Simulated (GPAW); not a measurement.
## Magnetic state of EuCd2P2 from several starts

Aim: find out whether EuCd2P2 carries moments, and which collinear order costs least.

Program: GPAW 26.7.0. Level of theory: PBE with U = 6 eV on Eu f; plane waves with GPAW's PAW setups, scalar-relativistic. Results are calculated unless marked as measured.

## (1) Set-up

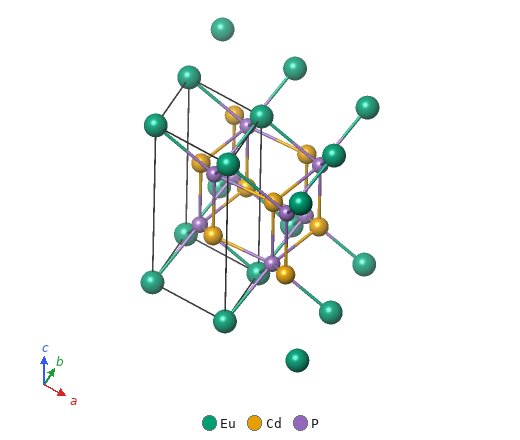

Start, viewed slightly off an axis; europium teal, cadmium orange, phosphorus purple. 2×2×1 cells are drawn. Bonds to atoms that aren't drawn are left out. Some periodic images of atoms are drawn too.

As a file:

```cif
data_structure
_symmetry_space_group_name_H-M 'P-3m1'
_symmetry_Int_Tables_number 164
_cell_length_a 4.3397
_cell_length_b 4.3397
_cell_length_c 7.1326
_cell_angle_alpha 90.000
_cell_angle_beta 90.000
_cell_angle_gamma 120.000
_cell_volume 116.33
loop_
_atom_site_label
_atom_site_type_symbol
_atom_site_symmetry_multiplicity
_atom_site_Wyckoff_symbol
_atom_site_fract_x
_atom_site_fract_y
_atom_site_fract_z
_atom_site_occupancy
Eu1 Eu 1 a 0.00000 0.00000 0.00000 1
Cd1 Cd 2 d 0.66667 0.33333 0.36159 1
P1 P 2 d 0.66667 0.33333 0.75297 1
```

The cell comes from a database of computed structures and need not be the stable phase.

## (2) Order 1, typed as ferro +

Parallel moments need no larger cell; this start tests for a ferromagnetic state only. A Hubbard U of customary size acts on the open shell; it was not fitted to this crystal.

Input file order1.py:

```python
import json
import numpy as np
from ase import Atoms
from ase.parallel import paropen, parprint
from gpaw import GPAW

atoms = Atoms(['Eu', 'Cd', 'Cd', 'P', 'P'],
    cell=[[4.33972855, 0.0, 0.0],
         [-2.16986428, 3.75831517, 0.0],
         [0.0, 0.0, 7.13261692]],
    scaled_positions=[[0.0, 0.0, 0.0],
         [0.66666667, 0.33333333, 0.36159118],
         [0.33333333, 0.66666667, 0.63840882],
         [0.66666667, 0.33333333, 0.75297234],
         [0.33333333, 0.66666667, 0.24702766]],
    pbc=True,
    magmoms=[7.0, 0.0, 0.0, 0.0, 0.0])
atoms.calc = GPAW(mode={'name': 'pw', 'ecut': 700},
    xc='PBE',
    kpts={'size': (8, 8, 8), 'gamma': True},
    occupations={'name': 'fermi-dirac', 'width': 0.05},
    convergence={'density': 1e-05, 'energy': 1e-05},
    maxiter=200,
    setups={'Eu': ':f,6.0'},
    symmetry={'tolerance': 1e-4},
    txt='order1.txt')
e = atoms.get_potential_energy(force_consistent=True)
res = {'free_energy': e, 'energy_sigma0': atoms.get_potential_energy(), 'fermi_energy': atoms.calc.get_fermi_level()}
res['moments'] = atoms.get_magnetic_moments().tolist()
res['total'] = atoms.get_magnetic_moment()
parprint('site moments (muB):', np.round(res['moments'], 3))
parprint(f"total moment: {res['total']:.3f} muB")
parprint(f'free energy: {e:.6f} eV')
atoms.calc.write('order1.gpw')
with paropen('results.json', 'w') as f:
    json.dump(res, f)
```

The run is started by

```console
$ OMP_NUM_THREADS=1 mpirun -n 4 gpaw python order1.py > order1.log
```

The log of the run:

```text
site moments (muB): [ 6.783e+00 -3.000e-03 -3.000e-03 -1.700e-02 -1.700e-02]
total moment: 7.000 muB
free energy: -25.543159 eV

--- order1.txt ---
Input parameters:
  mode=PW(ecut=700),
  convergence={'density': 1e-05, 'energy': 1e-05},
  kpts=MonkhorstPack(size=(8, 8, 8), gamma=True),
  maxiter=200,
  occupations=Occupations(name='fermi-dirac', width=0.05),
  setups={'Eu': ':f,6.0'},
  symmetry=Symmetry(tolerance=0.0001),
  xc=XC(name='PBE')

Diagonalizing LCAO Hamiltonian
Converting LCAO to pw mode

         Cd  P

         P   Cd

       Eu

Atoms  # Å, Bohr magnetons
|   | symbol |         x |        y |        z |    initial magnetic moments |
|---|--------|-----------|----------|----------|-----------------------------|
| 0 |     Eu |  0.000000 | 0.000000 | 0.000000 | ( 0.0000,  0.0000,  7.0000) |
| 1 |     Cd |  2.169864 | 1.252772 | 2.579091 | ( 0.0000,  0.0000,  0.0000) |
| 2 |     Cd | -0.000000 | 2.505543 | 4.553526 | ( 0.0000,  0.0000,  0.0000) |
| 3 |      P |  2.169864 | 1.252772 | 5.370663 | ( 0.0000,  0.0000,  0.0000) |
| 4 |      P | -0.000000 | 2.505543 | 1.761954 | ( 0.0000,  0.0000,  0.0000) |

Unit cell  # Å
| periodic |         x |        y |        z |  lengths |     angles |
|----------|-----------|----------|----------|----------|------------|
|      yes |  4.339729 | 0.000000 | 0.000000 | 4.339729 |  90.000000 |
|      yes | -2.169864 | 3.758315 | 0.000000 | 4.339729 |  90.000000 |
|      yes |  0.000000 | 0.000000 | 7.132617 | 7.132617 | 120.000000 |

Number of symmetries: 12

BZ-sampling:
  Number of BZ points: 512
  Number of IBZ points: 65

  Monkhorst-Pack size: [8, 8, 8]
  Monkhorst-Pack shift: [0.0625, 0.0625, 0.0625]

K-points  # in reciprocal-cell coordinates
|     |                                coordinates |     weight |
|-----|--------------------------------------------|------------|
|   0 | (  0.00000000,   0.00000000,   0.00000000) | 0.00195312 |
|   1 | (  0.00000000,   0.00000000,   0.12500000) | 0.00390625 |
|   2 | (  0.00000000,   0.00000000,   0.25000000) | 0.00390625 |
|   3 | (  0.00000000,   0.00000000,   0.37500000) | 0.00390625 |
|   4 | (  0.00000000,   0.00000000,   0.50000000) | 0.00195312 |
|   5 | (  0.12500000,   0.00000000,  -0.37500000) | 0.01171875 |
|   6 | (  0.12500000,   0.00000000,  -0.25000000) | 0.01171875 |
|   7 | (  0.12500000,   0.00000000,  -0.12500000) | 0.01171875 |
|   8 | (  0.12500000,   0.00000000,   0.00000000) | 0.01171875 |
|   9 | (  0.12500000,   0.00000000,   0.12500000) | 0.01171875 |
| ... |                                            |            |
|  64 | (  0.50000000,   0.50000000,   0.50000000) | 0.00585938 |

Plane wave coefficients: 4938
Cutoff: 700.0 eV

Spin-components: 2 (collinear spins)
Bands:           39
Projectors:      30
Spin-degeneracy: 1
Datatype:        complex128

Parallelization:
  kpt:    4
  domain: 1
  band:   1

Density:
  Valence electrons: 51.0
  Components: 2
  Grid points: [27 27 45]
  Charge: 0.0  # |e|

Potential:
  Grid points: [27 27 45]

species:
  Eu:
    name:    Europium
    Z:       63.0
    valence: 17
    core:    46
    charge:  0.0  # [|e|]
    Hubbard: {U: 6.0,  # eV
              l: 3,
              scale: True}
    compensation charges:
      type: gauss
      rc: 0.35  # [Å]
      lmax: 2
    cutoffs:
      filter: 1.17  # [Å]
      core: 1.91  # [Å]
    projectors
    | kind |    occ | energy [eV] | rcut [Å] |
    |------|--------|-------------|----------|
    |   5s |  2.000 |     -44.666 |    1.164 |
    |   6s |  2.000 |      -3.623 |    1.164 |
    |   5p |  6.000 |     -23.775 |    1.164 |
    |   6p |  0.000 |      -1.197 |    1.164 |
    |   5d |  0.000 |      -1.557 |    1.164 |
    |   4f |  7.000 |      -2.712 |    1.164 |
    |    d |        |      25.654 |    1.164 |
    |    f |        |      24.500 |    1.164 |

    Using partial waves for Eu as LCAO basis

  Cd:
    name:    Cadmium
    Z:       48.0
    valence: 12
    core:    36
    charge:  0.0  # [|e|]
    compensation charges:
      type: gauss
      rc: 0.38  # [Å]
      lmax: 2
    cutoffs:
      filter: 2.12  # [Å]
      core: 2.62  # [Å]
    projectors
    | kind |    occ | energy [eV] | rcut [Å] |
    |------|--------|-------------|----------|
    |   5s |  2.000 |      -5.655 |    1.191 |
    |   5p |  0.000 |      -1.186 |    1.228 |
    |   4d | 10.000 |     -11.739 |    1.164 |
    |    s |        |      21.556 |    1.191 |
    |    p |        |      26.026 |    1.228 |
    |    d |        |      15.473 |    1.164 |

    Using partial waves for Cd as LCAO basis

  P:
    name:    Phosphorus
    Z:       15.0
    valence: 5
    core:    10
    charge:  0.0  # [|e|]
    compensation charges:
      type: gauss
      rc: 0.30  # [Å]
      lmax: 2
    cutoffs:
      filter: 1.69  # [Å]
      core: 1.81  # [Å]
    projectors
    | kind |    occ | energy [eV] | rcut [Å] |
    |------|--------|-------------|----------|
    |   3s |  2.000 |     -13.968 |    0.953 |
    |   3p |  3.000 |      -5.506 |    0.953 |
    |    s |        |      13.244 |    0.953 |
    |    p |        |      21.705 |    0.953 |
    |    d |        |       0.000 |    0.953 |

    Using partial waves for P as LCAO basis

Reference energy: -618032.875602  # eV

eigensolver:
  PPCG
  Converge bands: occupied
  niter=2

density mixing:
  MSR1-Mixer
  Pratt-step length: 0.05
  Maximum mixing coefficient: 0.75
  Old densities: 10
  SVD Regularization: 0.005
  Good broyden scale: 1.0
  Trust region scale: 1.0
  Backstep threshold: 4.0
  History deletion threshold: 6.0
  Fourier metric: weight=20.0, sigma=0.015

occupation numbers:
  Fermi-Dirac:
    width: 0.0500  # eV

poisson solver:
  ecut: 5600.0  # eV

xc functional:
  name: PBE with 2 nearest neighbor stencil

convergence criteria:
- Maximum integral of absolute [dens]ity change: 1e-05 electrons / valence electron
- Maximum [total energy] change in last 3 cyles: 1e-05 eV / valence electron
- Maximum integral of absolute [eigenst]ate change: 4e-08 eV^2 / valence electron
maximum number of iterations: 200

SCF iterations
|iter     |      energy | eigst |  dens |  magmom |
|---------|-------------|-------|-------|---------|
|iter:   1|       0s |  -27.174154 | +0.19 |       |  +7.0058|
|iter:   2|      10s |  -26.705760 | -1.48 | -1.12 |  +7.0055|
|iter:   3|      20s |  -25.546286 | -0.76 | -1.17 |  +7.0027|
|iter:   4|      30s |  -25.541511 | -2.22 | -1.61 |  +7.0013|
|iter:   5|      40s |  -25.542802 | -3.03 | -1.94 |  +7.0003|
|iter:   6|      50s |  -25.543081 | -4.09 | -2.53 |  +7.0000|
|iter:   7|      60s |  -25.543128c| -5.13 | -3.09 |  +7.0000|
|iter:   8|      70s |  -25.543141c| -5.73 | -3.40 |  +7.0000|
|iter:   9|      80s |  -25.543140c| -6.70 | -3.93 |  +7.0000|
|iter:  10|      88s |  -25.543140c| -7.33 | -4.34 |  +7.0000|
|iter:  11|      92s |  -25.543140c| -7.70c| -4.77 |  +7.0000|
|iter:  12|      97s |  -25.543140c| -8.01c| -5.29c|  +7.0000|

Converged in 12 steps
Energy contributions relative to reference atoms: (reference = -618032.875602)

Energy contributions:
  Kinetic:          70.468869
  Coulomb:         -59.998754
  Zero:             -0.413656
  External:          0.000000
  Xc:              -35.599581
  Entropy:          -0.000036
  Spinorbit:         0.000000
  ----------------------------
  Free energy:     -25.543159
  Extrapolated:    -25.543140

dipole moment: (-11.897199, -20.606553, -39.107591)  # |e|*Ang

Total magnetic moment: (0.000000, 0.000000, 6.999982)

Local magnetic moments
|        x |        y |         z |
|----------|----------|-----------|
| 0.000000 | 0.000000 |  6.783109 |  # Eu   0
| 0.000000 | 0.000000 | -0.003066 |  # Cd   1
| 0.000000 | 0.000000 | -0.003066 |  # Cd   2
| 0.000000 | 0.000000 | -0.017346 |  # P    3
| 0.000000 | 0.000000 | -0.017346 |  # P    4

Fermi level: 7.278
Eigenvalues  # (at kpt = [0.000, 0.000, 0.000])
| band index |      eig [eV] | occ [0-1] |      eig [eV] | occ [0-1] |
|------------|---------------|-----------|---------------|-----------|
|          0 |       -32.838 |     1.000 |       -29.689 |     1.000 |
|        ... |               |           |               |           |
|         18 |         5.364 |     1.000 |         5.448 |     1.000 |
|         19 |         5.508 |     1.000 |         6.559 |     1.000 |
|         20 |         5.604 |     1.000 |         6.686 |     1.000 |
|         21 |         5.604 |     1.000 |         6.686 |     1.000 |
|         22 |         5.799 |     1.000 |         7.597 |     0.002 |
|         23 |         5.838 |     1.000 |         7.814 |     0.000 |
|         24 |         5.838 |     1.000 |         9.390 |     0.000 |
|         25 |         5.890 |     1.000 |         9.706 |     0.000 |
|         26 |         7.026 |     0.994 |         9.706 |     0.000 |
|         27 |         7.026 |     0.994 |        11.030 |     0.000 |
|         28 |         7.036 |     0.992 |        11.030 |     0.000 |
|         29 |         7.481 |     0.017 |        11.494 |     0.000 |
|         30 |         7.802 |     0.000 |        11.494 |     0.000 |
|         31 |         8.962 |     0.000 |        12.908 |     0.000 |
|         32 |         9.288 |     0.000 |        13.876 |     0.000 |
|        ... |               |           |               |           |
|         38 |        12.803 |     0.000 |        16.707 |     0.000 |

Gap: 0.445 eV
Transition (v -> c):
  (s=0, k=0, n=28, [0.00, 0.00, 0.00]) -> (s=0, k=0, n=29, [0.00, 0.00, 0.00])
No difference between direct/indirect transitions
```

It took 1.9 min on 4 MPI ranks of Arm Neoverse V2, shared host; peak memory 1.5 GiB.

Spin moment in the augmentation sphere by atom:

| atom | spin moment in the augmentation sphere (μB) |
| --- | --- |
| Eu1 | 6.78 |
| Cd2 | 0.00 |
| Cd3 | 0.00 |
| P4 | -0.02 |
| P5 | -0.02 |

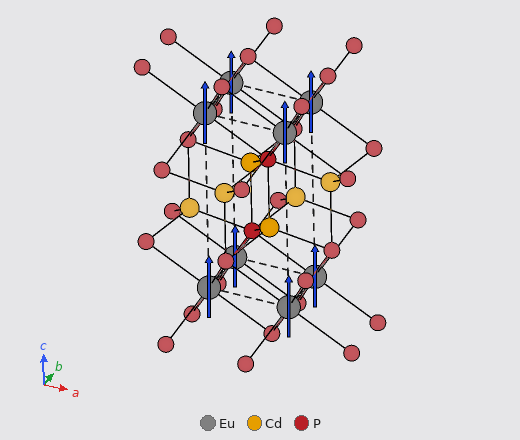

Spin moment in the augmentation sphere as arrows, the longest 6.78 μB. Up and down stand for the sign. Arrows give size and sign along the axis of quantisation, drawn up and down the page. Some periodic images of atoms are drawn too.

This step gave:

```yaml
magnetization: 7.000 μB
final_state: ferromagnetic
```

After 12 cycles the largest moment stands at 6.78 μB.

(Continued in part 2 of 2.)

[Logs and program files are shortened in this print: banners, set-up blocks, solver, clock and traceback lines can be left out without a mark of their own.]

[Logs are printed without paths, hosts, clocks, repeated set-up lines and the standing remarks that a program may print on its own settings, such as how far it seeks lower states.]

[Hosts, paths, dates, database ids (printed as entryN), source tags and the programs' standing remarks are cut or masked in the printed files.]

[Where a cell is said to come from a database of computed structures, the database is the Materials Project.]
